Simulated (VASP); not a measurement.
# A VASP study of Co2Si (LDA): structure first, properties next, part 8 of 8

Wanted: the relaxed cell of Co2Si and its properties. The start is a cell from a database of measured crystal structures.

VASP 6.6.1; LDA, spin-polarised from a ferromagnetic start; plane waves and PAW (Co, Si).

So far. Step 13 (Volume scan with LDA, volume scale 1.06): The pressure falls from -9.79 to -14.06 GPa. The parabola predicted -13.93 GPa, +0.13 GPa off. Step 15 (Fit for LDA): The fitted volume lies +0.31 % from the relaxed one. At a finite cutoff and mesh the minimum of the energy and the zero of the stress don't quite coincide, and the relaxation stops at a threshold. The relaxed cell has a, b, c = 4.759, 3.634, 6.908 Å (conventional setting).

## Step 16: Band structure (LDA), changed input

This step: LDA, spin-polarised from a ferromagnetic start; plane waves and PAW (Co, Si) (VASP 6.6.1).

The mesh alone shows little of the dispersion and can miss band extrema, so KPOINTS_OPT adds a path through the symmetry points after the self-consistent cycle. Some settings are moved from the usual, to see what they do.

Input file INCAR:

```
SYSTEM = Co2Si
PREC = Accurate
ENCUT = 350
EDIFF = 1E-06
NELM = 100
ISMEAR = 1
SIGMA = 0.2
LREAL = .FALSE.
ALGO = Normal
GGA = CA
NBANDS = 88
ISPIN = 2
MAGMOM = 2 2 2 2 2 2 2 2 0 0 0 0
LASPH = .TRUE.
LMAXMIX = 4
LORBIT = 11
LWAVE = .FALSE.
LCHARG = .FALSE.
KPAR = 8
ISYM = 0
```

Input file POSCAR:

```
Co2Si
1.0
    4.7585978394      0.0000000000      0.0000000000
    0.0000000000      3.6340139510      0.0000000000
    0.0000000000      0.0000000000      6.9083654600
Co Si
8 4
Direct
    0.9612816497      0.7500000000      0.2190710225
    0.0387183503      0.2500000000      0.7809289775
    0.5387183503      0.2500000000      0.7190710225
    0.4612816497      0.7500000000      0.2809289775
    0.8269580259      0.7500000000      0.5652619719
    0.1730419741      0.2500000000      0.4347380281
    0.6730419741      0.2500000000      0.0652619719
    0.3269580259      0.7500000000      0.9347380281
    0.3003515370      0.7500000000      0.6051071755
    0.6996484630      0.2500000000      0.3948928245
    0.1996484630      0.2500000000      0.1051071755
    0.8003515370      0.7500000000      0.8948928245
```

Input file KPOINTS:

```
Automatic mesh
0
Gamma
6 7 4
0 0 0
```

Input file KPOINTS_OPT:

```
Line mode
12
Line-mode
Reciprocal
  0.00000000   0.00000000   0.00000000 GAMMA
  0.00000000  -0.50000000   0.00000000 X

  0.00000000  -0.50000000   0.00000000 X
 -0.50000000  -0.50000000   0.00000000 S

 -0.50000000  -0.50000000   0.00000000 S
 -0.50000000   0.00000000   0.00000000 Y

 -0.50000000   0.00000000   0.00000000 Y
  0.00000000   0.00000000   0.00000000 GAMMA

  0.00000000   0.00000000   0.00000000 GAMMA
  0.00000000   0.00000000  -0.50000000 Z

  0.00000000   0.00000000  -0.50000000 Z
  0.00000000  -0.50000000  -0.50000000 U

  0.00000000  -0.50000000  -0.50000000 U
 -0.50000000  -0.50000000  -0.50000000 R

 -0.50000000  -0.50000000  -0.50000000 R
 -0.50000000   0.00000000  -0.50000000 T

 -0.50000000   0.00000000  -0.50000000 T
  0.00000000   0.00000000  -0.50000000 Z

 -0.50000000   0.00000000   0.00000000 Y
 -0.50000000   0.00000000  -0.50000000 T

  0.00000000  -0.50000000  -0.50000000 U
  0.00000000  -0.50000000   0.00000000 X

 -0.50000000  -0.50000000   0.00000000 S
 -0.50000000  -0.50000000  -0.50000000 R
```

The projector-augmented-wave data sets are Co and Si (LDA family, release 64).

Run with:

```console
$ mpirun -np 8 vasp_std
```

What it wrote:

```text
[... set-up lines as in an earlier step ...]
 entering main loop
       N       E                     dE             d eps       ncg     rms          rms(c)
DAV:   1     0.585444000533E+03    0.58544E+03   -0.24417E+04 30272   0.938E+02
DAV:   2    -0.319612447327E+02   -0.61741E+03   -0.55436E+03 30272   0.253E+02
DAV:   3    -0.103412056065E+03   -0.71451E+02   -0.61559E+02 32280   0.977E+01
DAV:   4    -0.106211746887E+03   -0.27997E+01   -0.27710E+01 34672   0.219E+01
DAV:   5    -0.106285855048E+03   -0.74108E-01   -0.74081E-01 40624   0.276E+00    0.413E+01
DAV:   6    -0.107287144437E+03   -0.10013E+01   -0.54923E+01 38032   0.860E+01    0.301E+01
DAV:   7    -0.992932114820E+02    0.79939E+01   -0.36286E+01 36608   0.769E+01    0.248E+01
DAV:   8    -0.990598394881E+02    0.23337E+00   -0.15787E+01 38008   0.621E+01    0.209E+01
DAV:   9    -0.961636268726E+02    0.28962E+01   -0.37482E+00 39672   0.280E+01    0.440E+00
DAV:  10    -0.961623209841E+02    0.13059E-02   -0.75913E-01 37728   0.470E+00    0.227E+00
DAV:  11    -0.961468697679E+02    0.15451E-01   -0.61003E-02 39872   0.194E+00    0.111E+00
DAV:  12    -0.961642703402E+02   -0.17401E-01   -0.69908E-02 39256   0.280E+00    0.180E+00
DAV:  13    -0.961448987346E+02    0.19372E-01   -0.72198E-02 37896   0.276E+00    0.409E-01
DAV:  14    -0.961492835332E+02   -0.43848E-02   -0.18498E-02 41320   0.140E+00    0.860E-01
DAV:  15    -0.961449222651E+02    0.43613E-02   -0.12277E-02 37432   0.127E+00    0.242E-01
DAV:  16    -0.961454665229E+02   -0.54426E-03   -0.24238E-03 43280   0.487E-01    0.313E-01
DAV:  17    -0.961451581129E+02    0.30841E-03   -0.14047E-03 37128   0.421E-01    0.137E-01
DAV:  18    -0.961456029468E+02   -0.44483E-03   -0.88780E-04 38760   0.353E-01    0.230E-01
DAV:  19    -0.961454668186E+02    0.13613E-03   -0.77212E-04 38824   0.334E-01    0.103E-01
DAV:  20    -0.961455859495E+02   -0.11913E-03   -0.17495E-04 39672   0.907E-02    0.809E-02
DAV:  21    -0.961457086457E+02   -0.12270E-03   -0.13026E-04 39144   0.133E-01    0.100E-01
DAV:  22    -0.961457353655E+02   -0.26720E-04   -0.13981E-04 39576   0.135E-01    0.634E-02
DAV:  23    -0.961458367606E+02   -0.10140E-03   -0.19865E-04 39112   0.123E-01    0.429E-02
DAV:  24    -0.961459173558E+02   -0.80595E-04   -0.24449E-04 40288   0.134E-01    0.287E-02
DAV:  25    -0.961459513386E+02   -0.33983E-04   -0.11072E-04 44880   0.702E-02    0.308E-02
DAV:  26    -0.961459719026E+02   -0.20564E-04   -0.61196E-05 38384   0.724E-02    0.175E-02
DAV:  27    -0.961459915158E+02   -0.19613E-04   -0.99064E-05 40200   0.836E-02    0.136E-02
DAV:  28    -0.961460029494E+02   -0.11434E-04   -0.84123E-05 42256   0.697E-02    0.958E-03
DAV:  29    -0.961460086384E+02   -0.56890E-05   -0.45527E-05 43496   0.492E-02    0.673E-03
DAV:  30    -0.961460108889E+02   -0.22506E-05   -0.19714E-05 40856   0.331E-02    0.421E-03
DAV:  31    -0.961460114807E+02   -0.59173E-06   -0.92298E-06 33672   0.228E-02
   1 F= -.96146011E+02 E0= -.96140634E+02  d E =-.161321E-01  mag=    -0.0085
 Start KPOINTS_OPT (optional k-point list driver)
k-point batch [1-86\144]
       N       E                     dE             ncg
DAV:   1     0.127499300835E+06   -0.26590E+03    30280
DAV:   2     0.758640042973E+05   -0.51635E+05    30272
DAV:   3     0.700044728792E+05   -0.58595E+04    32496
DAV:   4     0.697831185763E+05   -0.22135E+03    34704
DAV:   5     0.697764456500E+05   -0.66729E+01    44608
DAV:   6     0.697763787626E+05   -0.66887E-01    44128
DAV:   7     0.697763775731E+05   -0.11895E-02    44632
DAV:   8     0.697763775579E+05   -0.15235E-04    30136
DAV:   9     0.697763775554E+05   -0.25173E-05    23296
DAV:  10     0.697763775544E+05   -0.97998E-06    20856
k-point batch [87-144\144]
       N       E                     dE             ncg
DAV:   1     0.137456328428E+06   -0.20777E+05    20424
DAV:   2     0.102588439544E+06   -0.34868E+05    20416
DAV:   3     0.986026374959E+05   -0.39858E+04    21792
DAV:   4     0.984525175320E+05   -0.15012E+03    23552
DAV:   5     0.984480126450E+05   -0.45049E+01    30224
DAV:   6     0.984479705004E+05   -0.42145E-01    29376
DAV:   7     0.984479697483E+05   -0.75212E-03    30272
DAV:   8     0.984479697384E+05   -0.98162E-05    20152
DAV:   9     0.984479697368E+05   -0.16461E-05    15768
DAV:  10     0.984479697362E+05   -0.64181E-06    13752
```

The job ended after 5.1 min (8 MPI ranks of AMD EPYC 9R45, shared host; peak memory 9.5 GiB).

From OUTCAR (step 16):

```text
   k-points           NKPTS =     86   k-points in BZ     NKDIM =     86   number of bands    NBANDS=     88

   ENCUT  =  350.0 eV  25.72 Ry    5.07 a.u.   7.26  5.54 10.54*2*pi/ulx,y,z

   NELECT =      88.0000    total number of electrons

 E-fermi :  12.4551

 spin component 1
 k-point     1 :       0.0000    0.0000    0.0000
  band No.  band energies     occupation
    ...
     40      12.0495      1.00729
     41      12.0878      1.01307
     42      12.1057      1.01654
     43      12.2643      1.01971
     44      12.4019      0.71666
     45      12.5095      0.27884
     46      12.5315      0.20144
     47      12.9634     -0.00096
     48      13.5021     -0.00000
     49      14.2613     -0.00000
    ...

 k-point     2 :       0.1667    0.0000    0.0000
  band No.  band energies     occupation
    ...
     40      11.9174      1.00048
     41      11.9941      1.00264
     42      12.2166      1.03529
     43      12.2502      1.02748
     44      12.3371      0.91555
     45      12.5263      0.21892
     46      12.7519     -0.02835
     47      12.9418     -0.00155
     48      13.8952     -0.00000
     49      14.8540     -0.00000
    ...

  Total        0.2183940      0.2415903      0.2314937     -0.0000000      0.0000003     -0.0000025
  in kB        2.9289393      3.2400315      3.1046235     -0.0000002      0.0000046     -0.0000331
  external PRESSURE =       3.0911981 kB  Pullay stress =       0.0000000 kB

 POSITION                                       TOTAL-FORCE (eV/Angst)
 -----------------------------------------------------------------------------------
      4.57435      2.72551      1.51342        -0.001034     -0.000000      0.004063
      0.18425      0.90850      5.39494         0.001035     -0.000000     -0.004068
      2.56354      0.90850      4.96761         0.001032      0.000000      0.004071
      2.19505      2.72551      1.94076        -0.001030     -0.000000     -0.004071
      3.93516      2.72551      3.90504         0.003740      0.000000     -0.000227
      0.82344      0.90850      3.00333        -0.003746     -0.000000      0.000234
      3.20274      0.90850      0.45085        -0.003744      0.000000     -0.000235
      1.55586      2.72551      6.45751         0.003744     -0.000000      0.000227
      1.42925      2.72551      4.18030         0.007644      0.000000     -0.000733
      3.32935      0.90850      2.72806        -0.007638      0.000000      0.000743
      0.95005      0.90850      0.72612        -0.007630      0.000000     -0.000756
      3.80855      2.72551      6.18225         0.007627     -0.000000      0.000751
 -----------------------------------------------------------------------------------
    total drift:                                0.000005      0.000000      0.000001

  FREE ENERGIE OF THE ION-ELECTRON SYSTEM (eV)
  ---------------------------------------------------
  free  energy   TOTEN  =       -96.1460114807 eV

  energy  without entropy=      -96.1298793790  energy(sigma->0) =      -96.14063411

 magnetization (x)
# of ion       s       p       d       tot
------------------------------------------
    1        0.000   0.000  -0.001  -0.001
    2        0.000   0.000  -0.001  -0.001
    3        0.000   0.000  -0.001  -0.001
    4        0.000   0.000  -0.001  -0.001
    5        0.000   0.000  -0.000  -0.000
    6        0.000   0.000  -0.000  -0.000
    7        0.000   0.000  -0.000  -0.000
    8        0.000   0.000  -0.000  -0.000
    9        0.000   0.000   0.000   0.000
   10        0.000   0.000   0.000   0.000
   11        0.000   0.000   0.000   0.000
   12        0.000   0.000   0.000   0.000
--------------------------------------------------
tot          0.000   0.000  -0.004  -0.004

[... 1 part as in an earlier step ...]

[... 16 further parts left out ...]
```

ISYM = 0 switches symmetry off, which costs time and should not change a single point. The cutoff falls from 400 to 350 eV, which shrinks the basis; the stress suffers most (Pulay stress), and PAW energies need not rise evenly as the basis shrinks.

Numbers from this step:

| Quantity | Value |
| --- | --- |
| SCF cycles | 31 |
| bands | 88 |
| irreducible k-points | 86 |
| free energy (TOTEN) | -96.1460 eV |
| energy at zero smearing | -96.1406 eV |
| Fermi energy | 12.46 eV |
| pressure | 0.3091 GPa |
| moment of the cell, from the last line of the log | -0.0085 μB |

Spin moment in the PAW sphere by atom:

```tsv
atom	spin moment in the PAW sphere (μB)
Co1	-0.0010
Co2	-0.0010
Co3	-0.0010
Co4	-0.0010
Co5	0.0000
Co6	0.0000
Co7	0.0000
Co8	0.0000
Si9	0.0000
Si10	0.0000
Si11	0.0000
Si12	0.0000
```

Both spin channels agree. The electronic bands at the labelled points (eV, zero at the Fermi level; # counts the bands kept):

```tsv
point	#39	#40	#41	#42	#43	#44	#45	#46
Γ	-0.37	-0.35	-0.19	-0.05	0.05	0.08	0.51	1.05
X	-0.85	-0.85	-0.44	-0.44	0.07	0.07	0.11	0.11
S	-0.49	-0.49	-0.49	-0.49	0.32	0.32	0.32	0.32
Y	-0.24	-0.24	-0.23	-0.23	0.06	0.06	2.38	2.38
Γ	-0.37	-0.35	-0.19	-0.05	0.05	0.08	0.51	1.05
Z	-0.15	-0.15	-0.03	-0.03	0.03	0.03	0.70	0.70
U	-0.82	-0.82	-0.35	-0.35	0.04	0.04	0.56	0.56
R	-0.62	-0.62	-0.62	-0.62	0.36	0.36	0.36	0.36
T	-0.33	-0.33	0.07	0.07	0.62	0.62	1.17	1.17
Z	-0.15	-0.15	-0.03	-0.03	0.03	0.03	0.70	0.70
jump to Y	-0.24	-0.24	-0.23	-0.23	0.06	0.06	2.38	2.38
T	-0.33	-0.33	0.07	0.07	0.62	0.62	1.17	1.17
jump to U	-0.82	-0.82	-0.35	-0.35	0.04	0.04	0.56	0.56
X	-0.85	-0.85	-0.44	-0.44	0.07	0.07	0.11	0.11
jump to S	-0.49	-0.49	-0.49	-0.49	0.32	0.32	0.32	0.32
R	-0.62	-0.62	-0.62	-0.62	0.36	0.36	0.36	0.36
```

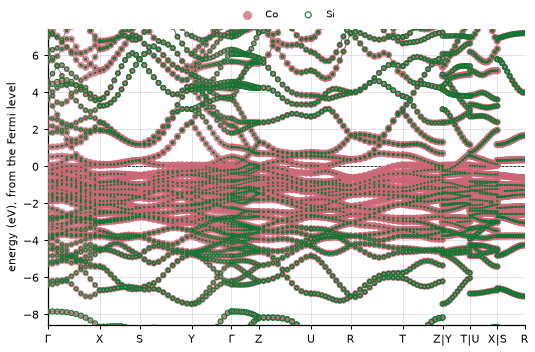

Electronic bands along the path; dots are coloured as in the legend, and their area grows with the weight.

Against the sound run “Band structure (LDA)”, the energy at zero smearing moves by -1.2 meV an atom, the pressure by -0.02 GPa and the Fermi level by +0.01 eV.

## Step 17: Summary of results

```
relaxed volume                            : 9.955 Å³/atom
relaxed conventional cell a, b, c         : 4.759, 3.634, 6.908 Å
space group after relaxing, within 0.02 Å : Pnma (No. 62)
moment of the cell (8×11×6 mesh)          : 1.21 μB
largest site moment (8×11×6 mesh)         : 0.202 μB on Co1
band gap                                  : none, a metal
DOS at the Fermi level                    : 10.2 states/eV/cell
bulk modulus from the fit                 : 277 GPa
volume from the fit                       : 9.99 Å³/atom
```

**Reading.** With LDA, Co2Si relaxes to 9.955 Å³/atom in space group Pnma, comes out as a metal, keeps moments of up to 0.202 μB (8×11×6 mesh) and has a bulk modulus of 277 GPa at fixed shape and positions, an upper bound. Against the listed cell the volume lies -8.6 % (a -3.2 %, b -2.8 %, c -2.8 %). Band structure (LDA): Of the bands kept, 4 cross the Fermi level on this path. Band structure (LDA), changed input: Of the bands kept, 4 cross the Fermi level on this path. Only the typed magnetic starts were tried, so the magnetic ground state may differ and with it the other results. No search among competing phases was made, and a listed structure need not be the one stable at ambient conditions. All values are for a static lattice at zero temperature.

[Lines on the potential files, build, host, timing and source positions are cut from VASP's logs without a mark.]

[Logs are printed without paths, hosts, clocks, repeated set-up lines and the standing remarks that a program may print on its own settings, such as how far it seeks lower states.]

[Hosts, paths, dates, database ids (printed as entryN), source tags and the programs' standing remarks are cut or masked in the printed files.]

[A measured line is paired with the nearest computed mode of its activity, which favours agreement.]

[In band tables of VASP the shares of atoms and orbitals are scaled to a sum of 1 inside the atoms' spheres.]
